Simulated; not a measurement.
# In_Si in SiO2 (P3_121), charge +1

Aim: the structure, spin and electronic states of In_Si in SiO2 (P3_121) with charge +1. The model is a cell of 72 host atoms with 1 Si taken out and 1 In put in.

Calculated with an electronic-structure code; plane-wave PAW DFT, r2SCAN; relaxation and single points of a defect supercell at fixed charge in a uniform background.

### Step 1. The structure

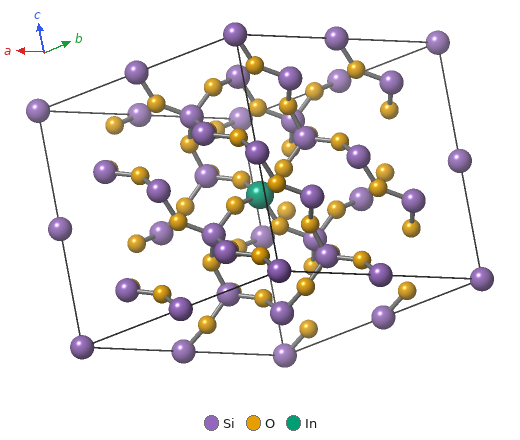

The cell as given, from a free direction (silicon purple, oxygen orange, indium teal). Bonds to atoms that aren't drawn are left out. Some periodic images of atoms are drawn too.

The cell holds 72 atoms: 23 Si, 48 O and 1 In. Its edges and angles: a = 9.842 Å, b = 9.842 Å, c = 10.833 Å, α = 90.0°, β = 90.0°, γ = 120.0°. It derives from SiO2 (space group P3_121). Nearest the centre at fractional (0.266, 0.266, 0.500): In10 at 0.00 Å, O9 at 1.61 Å, O14 at 1.61 Å, O16 at 1.62 Å, O4 at 1.62 Å, Si30 at 3.06 Å, Si38 at 3.06 Å, Si12 at 3.06 Å. The cell carries charge +1.

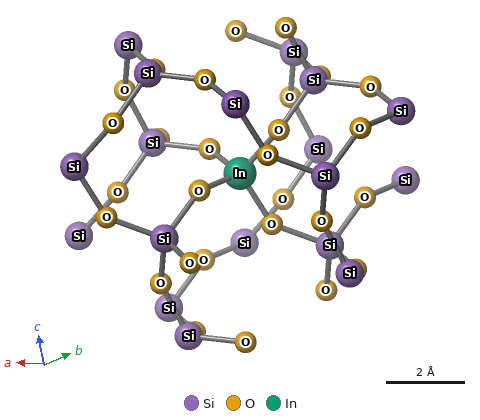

The atoms within 5 Å of the centre.

Coordinates:

```xyz
72
Lattice="9.8422 0.0000 0.0000 -4.9211 8.5236 0.0000 0.0000 0.0000 10.8331" Properties=species:S:1:pos:R:3 pbc="T T T"
Si    1.3066    2.2631    0.0000
Si   -1.1539    1.9987    3.6110
Si    2.3079    0.0000    1.8055
O     0.3072    1.7610    4.2497
O     0.7818    3.6474    0.6387
O    -1.0891    3.1152    2.4442
O     1.3715    1.1466    1.1668
O     3.2424    0.6144    2.9723
O     2.7678    2.5008    4.7778
In    1.3066    2.2631    5.4165
Si   -1.1539    1.9987    9.0276
Si    2.3079    0.0000    7.2220
O     0.3072    1.7610    9.6663
O     0.7818    3.6474    6.0552
O    -1.0891    3.1152    7.8608
O     1.3715    1.1466    6.5833
O     3.2424    0.6144    8.3889
O     2.7678    2.5008   10.1944
Si   -1.1539    6.5249    0.0000
Si   -3.6145    6.2605    3.6110
Si   -0.1527    4.2618    1.8055
O    -2.1533    6.0228    4.2497
O    -1.6787    7.9092    0.6387
O    -3.5496    7.3770    2.4442
O    -1.0891    5.4084    1.1668
O     0.7818    4.8762    2.9723
O     0.3072    6.7626    4.7778
Si   -1.1539    6.5249    5.4165
Si   -3.6145    6.2605    9.0276
Si   -0.1527    4.2618    7.2220
O    -2.1533    6.0228    9.6663
O    -1.6787    7.9092    6.0552
O    -3.5496    7.3770    7.8608
O    -1.0891    5.4084    6.5833
O     0.7818    4.8762    8.3889
O     0.3072    6.7626   10.1944
Si    6.2277    2.2631    0.0000
Si    3.7672    1.9987    3.6110
Si    7.2290    0.0000    1.8055
O     5.2283    1.7610    4.2497
O     5.7029    3.6474    0.6387
O     3.8320    3.1152    2.4442
O     6.2926    1.1466    1.1668
O     8.1635    0.6144    2.9723
O     7.6889    2.5008    4.7778
Si    6.2277    2.2631    5.4165
Si    3.7672    1.9987    9.0276
Si    7.2290    0.0000    7.2220
O     5.2283    1.7610    9.6663
O     5.7029    3.6474    6.0552
O     3.8320    3.1152    7.8608
O     6.2926    1.1466    6.5833
O     8.1635    0.6144    8.3889
O     7.6889    2.5008   10.1944
Si    3.7672    6.5249    0.0000
Si    1.3066    6.2605    3.6110
Si    4.7684    4.2618    1.8055
O     2.7678    6.0228    4.2497
O     3.2424    7.9092    0.6387
O     1.3715    7.3770    2.4442
O     3.8320    5.4084    1.1668
O     5.7029    4.8762    2.9723
O     5.2283    6.7626    4.7778
Si    3.7672    6.5249    5.4165
Si    1.3066    6.2605    9.0276
Si    4.7684    4.2618    7.2220
O     2.7678    6.0228    9.6663
O     3.2424    7.9092    6.0552
O     1.3715    7.3770    7.8608
O     3.8320    5.4084    6.5833
O     5.7029    4.8762    8.3889
O     5.2283    6.7626   10.1944
```

Screening for the image-charge correction: ε∞ = (2.49, 2.49, 2.52), ε0 = (4.64, 4.64, 4.86), computed on the host (DFPT, PBEsol, on the r2SCAN cell), and a cell off the functional's own equilibrium shifts the ionic part.

The cell's shortest repeat is 9.8 Å.

### Step 2. Geometry, r2SCAN

Random displacements of about 0.05 Å break the site symmetry at the start, so that the relaxation can reach a distorted minimum if there is one. Forces are taken at one point at (¼, ¼, ¼). The cell holds 1 electron fewer than the neutral one, with a uniform background that keeps it neutral on the whole.

A first try with fixed occupations did not converge (147 cycles in all, 3.6 min). This run has a Fermi–Dirac width of 0.01 eV.

Input file qp1.relax_smeared/input.yaml:

```yaml
crystal:
  lattice:
    - [4.92110207, 0.0, 0.0]
    - [-2.46055103, 4.2617994, 0.0]
    - [0.0, 0.0, 5.41653476]
  atoms:
    - { symbol: Si, position: [0.53102872, 0.53102872, 0.0] }
    - { symbol: Si, position: [0.0, 0.46897128, 0.66666667] }
    - { symbol: Si, position: [0.46897128, 0.0, 0.33333333] }
    - { symbol: O, position: [0.26903805, 0.413213, 0.78458424] }
    - { symbol: O, position: [0.586787, 0.85582505, 0.11791757] }
    - { symbol: O, position: [0.14417495, 0.73096195, 0.4512509] }
    - { symbol: O, position: [0.413213, 0.26903805, 0.21541576] }
    - { symbol: O, position: [0.73096195, 0.14417495, 0.5487491] }
    - { symbol: O, position: [0.85582505, 0.586787, 0.88208243] }
  supercell: [2, 2, 2]
  defects: [{ substitution: { at: 9, symbol: In } }]
total_charge: 1
basis:
  ecutwfc: 500
  xc_grid: 2
hamiltonian:
  xc: r2scan
  pseudopotentials: { kind: paw, paw: { folder: soft_1 } }
kpoints:
  mp_grid: { grid: [1, 1, 1], shift: [0.25, 0.25, 0.25] }
scf:
  occupations: { method: fermi_dirac, width: 0.01 }
  max_iter: 100
output:
  forces: true
  charged_corrections: { epsilon: [2.49, 2.49, 2.52], static_epsilon: [4.64, 4.64, 4.86] }
relax:
  f_tol: 0.02
  max_steps: 80
  random_displacement: { amplitude: 0.05, seed: 49 }
checkpoint:
  write: "../qp1.relax_smeared.run"
  compress: false
  write_wavefunctions: true
  write_every: 100000
```

Run with:

```sh
> dft run input.yaml --threads 4 --pin off --max-ram 15073MiB --backend cpu --events-out ev --progress --plain --runs-dir out
```

Numbers of over 12 decimals in the logs are rounded to 6 here.

Log:

```text
[... repeated set-up lines and file paths are left out, and long positions are rounded to six places ...]
Engine: dft, x86_64-unknown-linux-gnu
Pseudopotentials: kind: paw
Pseudopotential: Si, paw, valence charge 4, recommended cutoff 500 eV (meta_gga), soft_1/Si.paw
Pseudopotential: O, paw, valence charge 6, recommended cutoff 500 eV (meta_gga), soft_1/O.paw
Pseudopotential: In, paw, valence charge 13, recommended cutoff 500 eV (meta_gga), soft_1/In.paw
Functional definition: r2SCAN
  parameter k0 = 0.174
  parameter k1 = 0.065
  parameter a1 = 4.9479
  exchange = r2scan_x(k0 = k0, k1 = k1, a1 = a1)
  correlation = r2scan_c
Crystal: 72 atoms, lattice volume = 908.797 Å³
Basis set: ecut = 500 eV, 23025 PW (Γ), exchange–correlation on 144×144×160 points (8 copies of the dense FFT grid, shifted against one another)
Bands: 268, of which v1, the nominal top of the filled ones, is band 196 counted from 1 (195 counted from 0)
Symmetry: 1 space group operations
k-points: 1
Non-local potential: Si, projectors of the file, l = 0: 2, l = 1: 2, l = 2: 1
Non-local potential: O, projectors of the file, l = 0: 2, l = 1: 2, l = 2: 1
Non-local potential: In, projectors of the file, l = 0: 2, l = 1: 2, l = 2: 2, l = 3: 1
PAW form: soft (Blöchl's): semilocal exchange-correlation on the pseudo side does not see the compensation charge
PAW frozen core: Si, regenerated for the run's functional (the file was generated under x = pbe(κ = 0.804, μ = 0.219515), c = pbe(β = 0.066725))
PAW frozen core: O, regenerated for the run's functional (the file was generated under x = pbe(κ = 0.804, μ = 0.219515), c = pbe(β = 0.066725))
PAW frozen core: In, regenerated for the run's functional (the file was generated under x = pbe(κ = 0.804, μ = 0.219515), c = pbe(β = 0.066725))
PAW one-centre angular grid: Si, 302 points (default); XC on 160 Gauss nodes
PAW one-centre angular grid: O, 302 points (default); XC on 160 Gauss nodes
PAW one-centre angular grid: In, 590 points (default); XC on 160 Gauss nodes
Initial density: superposition of atomic densities (chi_scale 0.1, normalization cell, long waves kept (reshape's long-wave potential 0.42 eV rms))
Initial wavefunctions: pseudopotential atomic-orbital guess
Functional: x = r2scan, c = r2scan; τ floored in thin density (d = 2e-4 eV/Å³)
SCF iter   1: F=—  HF=-47712.446902 eV  |F-HF|=—  |Δ(HF+E_count)|=         —  Δρ=1.39e-1  dr2=1.74e2  dr2_τ=1.75e1  ethr=3.10e-3  ⟨swp⟩=6.0  Hψ=1205  notcnv=0  defer=36
preconditioner: auto → Resta (q_TF=auto, 2.372 Å⁻¹)  ε∞=2.6  [insulator: Δε(μ)=0.157 eV  Ē_g=19.430 eV  σ=0.010 eV  W_gap=1.00  n_scr=212 (ndim 8)  ℏωp=24.4 eV  f_vac=0.004  D(μ)=0.15/eV (n_scr^D=0)  ε∞_Penn≈2.6]
SCF iter   2: F=—  HF=-47674.288565 eV  |F-HF|=—  |Δ(HF+E_count)|=    3.82e1  Δρ=5.53e-2  dr2=1.89e1  dr2_τ=4.14e0  ethr=3.10e-3  ⟨swp⟩=4.0  Hψ=711  notcnv=0  defer=67
SCF iter   3: F=—  HF=-47676.030222 eV  |F-HF|=—  |Δ(HF+E_count)|=    1.74e0  Δρ=4.02e-2  dr2=1.76e1  dr2_τ=1.01e0  ethr=3.10e-3  ⟨swp⟩=3.0  Hψ=514  notcnv=0  defer=67
SCF iter   4: F=—  HF=-47676.877956 eV  |F-HF|=—  |Δ(HF+E_count)|=   8.48e-1  Δρ=2.94e-2  dr2=7.91e0  dr2_τ=6.88e-1  ethr=3.10e-3  ⟨swp⟩=4.0  Hψ=716  notcnv=0  defer=67
SCF iter   5: F=—  HF=-47676.090163 eV  |F-HF|=—  |Δ(HF+E_count)|=   7.88e-1  Δρ=1.93e-2  dr2=4.32e0  dr2_τ=1.05e-1  ethr=2.02e-3  ⟨swp⟩=2.0  Hψ=314  notcnv=0  defer=67
SCF iter   6: F=—  HF=-47675.750725 eV  |F-HF|=—  |Δ(HF+E_count)|=   3.39e-1  Δρ=1.72e-2  dr2=3.72e0  dr2_τ=1.40e-1  ethr=1.10e-3  ⟨swp⟩=3.0  Hψ=407  notcnv=0  defer=67
SCF iter   7: F=—  HF=-47675.475880 eV  |F-HF|=—  |Δ(HF+E_count)|=   2.75e-1  Δρ=1.59e-2  dr2=4.53e0  dr2_τ=1.03e-1  ethr=9.48e-4  ⟨swp⟩=2.0  Hψ=312  notcnv=0  defer=67
SCF iter   8: F=—  HF=-47675.392619 eV  |F-HF|=—  |Δ(HF+E_count)|=   8.33e-2  Δρ=9.58e-3  dr2=1.16e0  dr2_τ=3.92e-2  ethr=9.48e-4  ⟨swp⟩=1.0  Hψ=201  notcnv=0  defer=67
SCF iter   9: F=—  HF=-47675.480114 eV  |F-HF|=—  |Δ(HF+E_count)|=   8.75e-2  Δρ=3.04e-2  dr2=1.63e1  dr2_τ=3.97e-1  ethr=2.97e-4  ⟨swp⟩=3.0  Hψ=305  notcnv=0  defer=67  recentre
SCF iter  10: F=—  HF=-47675.452565 eV  |F-HF|=—  |Δ(HF+E_count)|=   2.75e-2  Δρ=1.92e-2  dr2=6.98e0  dr2_τ=1.72e-1  ethr=2.97e-4  ⟨swp⟩=2.0  Hψ=312  notcnv=0  defer=67
SCF iter  11: F=—  HF=-47675.297568 eV  |F-HF|=—  |Δ(HF+E_count)|=   1.55e-1  Δρ=1.36e-2  dr2=3.32e0  dr2_τ=7.24e-2  ethr=2.97e-4  ⟨swp⟩=3.0  Hψ=208  notcnv=0  defer=67
SCF iter  12: F=—  HF=-47675.282296 eV  |F-HF|=—  |Δ(HF+E_count)|=   1.53e-2  Δρ=1.97e-2  dr2=6.52e0  dr2_τ=1.89e-1  ethr=2.97e-4  ⟨swp⟩=3.0  Hψ=208  notcnv=0  defer=67
SCF iter  13: F=—  HF=-47675.285502 eV  |F-HF|=—  |Δ(HF+E_count)|=   3.21e-3  Δρ=7.53e-3  dr2=7.83e-1  dr2_τ=3.48e-2  ethr=2.97e-4  ⟨swp⟩=2.0  Hψ=313  notcnv=0  defer=67
SCF iter  14: F=—  HF=-47675.271013 eV  |F-HF|=—  |Δ(HF+E_count)|=   1.45e-2  Δρ=6.46e-3  dr2=6.15e-1  dr2_τ=1.02e-2  ethr=2.00e-4  ⟨swp⟩=1.0  Hψ=201  notcnv=0  defer=67
SCF iter  15: F=—  HF=-47675.192006 eV  |F-HF|=—  |Δ(HF+E_count)|=   7.90e-2  Δρ=3.33e-3  dr2=1.60e-1  dr2_τ=3.69e-3  ethr=1.57e-4  ⟨swp⟩=3.0  Hψ=208  notcnv=0  defer=67
SCF iter  16: F=—  HF=-47675.189035 eV  |F-HF|=—  |Δ(HF+E_count)|=   2.97e-3  Δρ=7.02e-3  dr2=8.96e-1  dr2_τ=2.18e-2  ethr=4.08e-5  ⟨swp⟩=3.0  Hψ=210  notcnv=0  defer=67  recentre
SCF iter  17: F=—  HF=-47675.184608 eV  |F-HF|=—  |Δ(HF+E_count)|=   4.43e-3  Δρ=2.49e-3  dr2=9.96e-2  dr2_τ=2.86e-3  ethr=4.08e-5  ⟨swp⟩=3.0  Hψ=208  notcnv=0  defer=67
SCF iter  18: F=—  HF=-47675.179580 eV  |F-HF|=—  |Δ(HF+E_count)|=   5.03e-3  Δρ=1.26e-3  dr2=1.97e-2  dr2_τ=6.56e-4  ethr=2.54e-5  ⟨swp⟩=1.0  Hψ=201  notcnv=0  defer=67
SCF iter  19: F=—  HF=-47675.180763 eV  |F-HF|=—  |Δ(HF+E_count)|=   1.18e-3  Δρ=2.14e-3  dr2=7.06e-2  dr2_τ=2.38e-3  ethr=5.02e-6  ⟨swp⟩=3.0  Hψ=362  notcnv=0  defer=67  recentre
SCF iter  20: F=—  HF=-47675.178214 eV  |F-HF|=—  |Δ(HF+E_count)|=   2.55e-3  Δρ=9.96e-4  dr2=1.69e-2  dr2_τ=5.65e-4  ethr=5.02e-6  ⟨swp⟩=2.0  Hψ=320  notcnv=0  defer=67
SCF iter  21: F=—  HF=-47675.177661 eV  |F-HF|=—  |Δ(HF+E_count)|=   5.53e-4  Δρ=5.80e-4  dr2=5.92e-3  dr2_τ=4.07e-5  ethr=4.32e-6  ⟨swp⟩=1.0  Hψ=201  notcnv=0  defer=67
SCF iter  22: F=—  HF=-47675.178206 eV  |F-HF|=—  |Δ(HF+E_count)|=   5.45e-4  Δρ=1.30e-4  dr2=2.34e-4  dr2_τ=2.03e-5  ethr=1.51e-6  ⟨swp⟩=1.0  Hψ=201  notcnv=0  defer=67
SCF iter  23: F=—  HF=-47675.178212 eV  |F-HF|=—  |Δ(HF+E_count)|=   5.44e-6  Δρ=5.35e-5  dr2=2.52e-5  dr2_τ=2.71e-6  ethr=5.96e-8  ⟨swp⟩=2.0  Hψ=224  notcnv=0  defer=67
[...]
relax step   8: F+E_penalty+E_count = -47689.52813865 eV  Δ(F+E_penalty+E_count) = +4.832e-4 eV  max|allowed force component| = 3.226e-2 eV/Å  Δτ_max = 0.0449 Å  (17 SCF iters, rejected (line search))
relax step   9: F+E_penalty+E_count = -47689.53009707 eV  Δ(F+E_penalty+E_count) = -1.475e-3 eV  max|allowed force component| = 2.297e-2 eV/Å  Δτ_max = 0.0225 Å  (15 SCF iters, accepted)
SCF iter   1: F=—  HF=-47689.528371 eV  |F-HF|=—  |Δ(HF+E_count)|=         —  Δρ=5.79e-4  dr2=2.70e-3  dr2_τ=1.99e-2  ethr=7.61e-6  ⟨swp⟩=5.0  Hψ=752  notcnv=0  defer=67
SCF iter   2: F=—  HF=-47689.529584 eV  |F-HF|=—  |Δ(HF+E_count)|=   1.21e-3  Δρ=2.73e-4  dr2=5.16e-4  dr2_τ=4.26e-5  ethr=6.90e-7  ⟨swp⟩=2.0  Hψ=492  notcnv=0  defer=67
SCF iter   3: F=—  HF=-47689.529547 eV  |F-HF|=—  |Δ(HF+E_count)|=   3.62e-5  Δρ=1.75e-4  dr2=4.39e-4  dr2_τ=6.56e-6  ethr=1.32e-7  ⟨swp⟩=2.0  Hψ=354  notcnv=0  defer=67
SCF iter   4: F=—  HF=-47689.529553 eV  |F-HF|=—  |Δ(HF+E_count)|=   5.23e-6  Δρ=1.10e-4  dr2=1.99e-4  dr2_τ=2.51e-6  ethr=1.12e-7  ⟨swp⟩=1.0  Hψ=201  notcnv=0  defer=67
SCF iter   5: F=—  HF=-47689.529535 eV  |F-HF|=—  |Δ(HF+E_count)|=   1.72e-5  Δρ=8.29e-5  dr2=7.77e-5  dr2_τ=1.17e-6  ethr=5.07e-8  ⟨swp⟩=1.0  Hψ=201  notcnv=0  defer=67
SCF iter   6: F=—  HF=-47689.530278 eV  |F-HF|=—  |Δ(HF+E_count)|=   7.43e-4  Δρ=3.92e-5  dr2=2.41e-5  dr2_τ=3.93e-7  ethr=1.98e-8  ⟨swp⟩=1.0  Hψ=201  notcnv=0  defer=67
SCF iter   7: F=—  HF=-47689.530277 eV  |F-HF|=—  |Δ(HF+E_count)|=   1.26e-6  Δρ=2.45e-5  dr2=8.41e-6  dr2_τ=1.60e-7  ethr=6.14e-9  ⟨swp⟩=1.0  Hψ=201  notcnv=0  defer=67
SCF iter   8: F=—  HF=-47689.530276 eV  |F-HF|=—  |Δ(HF+E_count)|=   2.41e-7  Δρ=1.74e-5  dr2=4.69e-6  dr2_τ=6.09e-8  ethr=2.15e-9  ⟨swp⟩=1.0  Hψ=201  notcnv=0  defer=67
SCF iter   9: F=—  HF=-47689.530276 eV  |F-HF|=—  |Δ(HF+E_count)|=   3.05e-7  Δρ=1.22e-5  dr2=2.21e-6  dr2_τ=3.04e-8  ethr=1.20e-9  ⟨swp⟩=1.0  Hψ=201  notcnv=0  defer=67
SCF iter  10: F=—  HF=-47689.530276 eV  |F-HF|=—  |Δ(HF+E_count)|=   1.65e-7  Δρ=7.72e-6  dr2=9.15e-7  dr2_τ=1.27e-8  ethr=5.64e-10  ⟨swp⟩=1.0  Hψ=201  notcnv=0  defer=67
SCF iter  11: F=—  HF=-47689.530276 eV  |F-HF|=—  |Δ(HF+E_count)|=   6.51e-8  Δρ=5.29e-6  dr2=3.95e-7  dr2_τ=5.22e-9  ethr=2.33e-10  ⟨swp⟩=1.0  Hψ=201  notcnv=0  defer=67
SCF iter  12: F=—  HF=-47689.530276 eV  |F-HF|=—  |Δ(HF+E_count)|=   3.13e-8  Δρ=3.67e-6  dr2=1.74e-7  dr2_τ=2.54e-9  ethr=1.01e-10  ⟨swp⟩=2.0  Hψ=204  notcnv=0  defer=67
SCF iter  13: F=-47689.530276 eV  HF=-47689.530276 eV  |F-HF|=8.24e-8  |Δ(HF+E_count)|=   1.81e-8  Δρ=2.89e-6  dr2=9.56e-8  dr2_τ=1.60e-9  ethr=2.55e-11  ⟨swp⟩=4.0  Hψ=748  notcnv=0
SCF 10 converged in 13 iterations: F = -47689.530276 eV  dr2 = 9.56e-8
relax step  10: F+E_penalty+E_count = -47689.53027577 eV  Δ(F+E_penalty+E_count) = -1.787e-4 eV  max|allowed force component| = 1.124e-2 eV/Å  Δτ_max = 0.0109 Å  (13 SCF iters, accepted)
NSCF: frozen V_eff on 1 k-points
the band table was solved once a step of the walk had ended and its energy, with any forces and stress, was formed, with the checks that follow a solve (1295 applications of the Hamiltonian). They found nothing against the state; [...]
iter 1 solved again at ethr=2.45e-11 eV; its pass at ethr=3.10e-3 eV (dr2=9.60e-8 eV) is discarded
SCF iter   1: F=—  HF=-47689.530276 eV  |F-HF|=—  |Δ(HF+E_count)|=         —  Δρ=2.89e-6  dr2=9.56e-8  dr2_τ=1.60e-9  ethr=2.45e-11  ⟨swp⟩=1.0  Hψ=747  notcnv=0
SCF iter   2: F=-47689.530276 eV  HF=-47689.530276 eV  |F-HF|=4.99e-8  |Δ(HF+E_count)|=   3.52e-9  Δρ=2.34e-6  dr2=5.81e-8  dr2_τ=1.07e-9  ethr=2.44e-11  ⟨swp⟩=3.0  Hψ=618  notcnv=0
SCF 11 converged in 2 iterations: F = -47689.530276 eV  dr2 = 5.81e-8
NSCF: frozen V_eff on 1 k-points
the band table was solved once a step of the walk had ended and its energy, with any forces and stress, was formed, with the checks that follow a solve (935 applications of the Hamiltonian). They found nothing against the state; [...]
SCF converged after 2 iterations
Free energy (F): -47689.530276 eV
Harris-Foulkes:  -47689.530276 eV  (|F-HF|=4.99e-8)
Internal energy: -47689.500953 eV  (E = F + TS)
E sigma→0 (E₀):  -47689.515614 eV
Entropy (-TS):   -0.029323 eV (-0.407 meV/atom)
Fermi energy:    2.186684 eV
--- Per-component energies (eV) ---
  E_band       = -1955.027153
  E_kinetic    = 9549.794285
  E_local      = -24448.249725  (includes V_loc(G=0)·N_el)
  E_nonlocal   = 3299.408713
  E_hartree    = 9025.062418
  E_xc         = -4784.521914
  E_vxc        = -6244.021678  (∫ρ·V_xc dr)
  E_paw        = -24120.326732  (= ΣΔE_a)
  E_vpaw       = -2554.222903  (= ΣTr[D̂ρ^β])
  E_aug_tail   = 0.013499  (compensation charges beyond the density's cutoff)
  E_vtau       = 392.126293  (kinetic-family band-sum trace: ∫τ·v_τ [+ j·A + Jᵃ·Aᵃ] dr)
  E_ewald      = -16208.355912
  E_core_change = -2.325586  (= ΣΔE_core)
  E_smearing   = -0.029323  (= −TS)
  E_closure    = 0.000000  (closes the sum)
  E_deformation_potential = 12.031472  (in the stress; not in F)
  Σ components = -47689.530276   (vs F -47689.530276, Δ=0.00e0)
--- Forces (eV/Å), atoms counted from 1 ---
  atom   1  Si     0.00798177    -0.00245657     0.00239327
  atom   2  Si    -0.00339776    -0.00259821     0.00396750
  [... 1 atom left out ...]
  atom   4  O      0.00159894     0.00131507     0.00149324
  [... 4 atoms left out ...]
  atom   9  O     -0.00182567    -0.00161957     0.00168371
  atom  10  In     0.00334783     0.00401778    -0.00201101
  [... 1 atom left out ...]
  atom  12  Si     0.00213711     0.00120236    -0.00276866
  [... 1 atom left out ...]
  atom  14  O      0.00378463    -0.00264929    -0.00217526
  [... 1 atom left out ...]
  atom  16  O      0.00012634    -0.00427694     0.00282689
  [... 13 atoms left out ...]
  atom  30  Si     0.00049621     0.00967306    -0.00220730
  [... 1 atom left out ...]
  atom  32  O      0.00025938     0.00017847    -0.00015190
  [... 5 atoms left out ...]
  atom  38  Si     0.00133487     0.00377474    -0.00179489
  [... 34 atoms left out ...]
  max |Σ_I F_I| component: 5.15e-4 eV/Å
--- Charged-cell corrections in eV (Makov–Payne, q = +1.000 e, ε = [4.640, 4.640, 4.860]) ---
  F (periodic)     = -47689.530276  (uncorrected; the corrections below are reported, never added to it)
  E_corr1          = +0.447975  (monopole, q²α_M/2ε̄L, of the cell on which ε is isotropic)
  F Makov-Payne    = -47689.082301  (F + E_corr1; no measured alignment; for a localised charge, not one spread in a band: unchecked)
  no potential alignment in this run, which stands beside a crystal: run the host's input off dft write-host-input, and read the two finished runs by dft place-levels (neither reads a slab, a wire or a sheet, whose cell leaves a vacuum)
--- Band table (eV) ---
  k-point 0: bands = ["-18.0375", "-17.9160", "-17.8643", "-17.8003", [... 260 left out ...] "14.9618", "15.0225", "15.0460", "15.1239"]
--- Relaxed structure (10 steps of the walk, 9 accepted, 0 SCFs on fresh bases) ---
  F+E_penalty+E_count = -47689.53027577 eV   max|allowed force component| = 1.124e-2 eV/Å
  atoms:
    - { symbol: Si, position: [0.274640, 0.274806, -0.000142] }
    - { symbol: Si, position: [-0.002739, 0.224998, 0.321815] }
    [... 1 atom left out ...]
    - { symbol: O, position: [0.133688, 0.188461, 0.358111] }
    [... 4 atoms left out ...]
    - { symbol: O, position: [0.489000, 0.315523, 0.440435] }
    - { symbol: In, position: [0.283805, 0.284651, 0.499846] }
    [... 1 atom left out ...]
    - { symbol: Si, position: [0.224886, -0.002729, 0.677406] }
    [... 1 atom left out ...]
    - { symbol: O, position: [0.315096, 0.489876, 0.559488] }
    [... 1 atom left out ...]
    - { symbol: O, position: [0.187688, 0.133214, 0.640965] }
    [... 13 atoms left out ...]
    - { symbol: Si, position: [0.231012, 0.523652, 0.672438] }
    [... 1 atom left out ...]
    - { symbol: O, position: [0.289120, 0.945529, 0.557838] }
    [... 5 atoms left out ...]
    - { symbol: Si, position: [0.523011, 0.231272, 0.327732] }
    [... 34 atoms left out ...]
```

It took 5.4 min on 4 threads of Intel Xeon Platinum 8375C at 2.90GHz (Ice Lake), shared host; peak memory 2.3 GiB.

[end of part 1 of 2]

[Logs are printed without paths, hosts, clocks, repeated set-up lines and the standing remarks that a program may print on its own settings, such as how far it seeks lower states.]

[Hosts, paths, dates, database ids (printed as entryN), source tags and the programs' standing remarks are cut or masked in the printed files.]

[A defect's name tells the site on which it was built; relaxed atoms can leave that site.]

[For some hosts the program warned that the k-mesh of the response run may be too coarse for force constants and the static dielectric constant; such warnings are not shown here.]
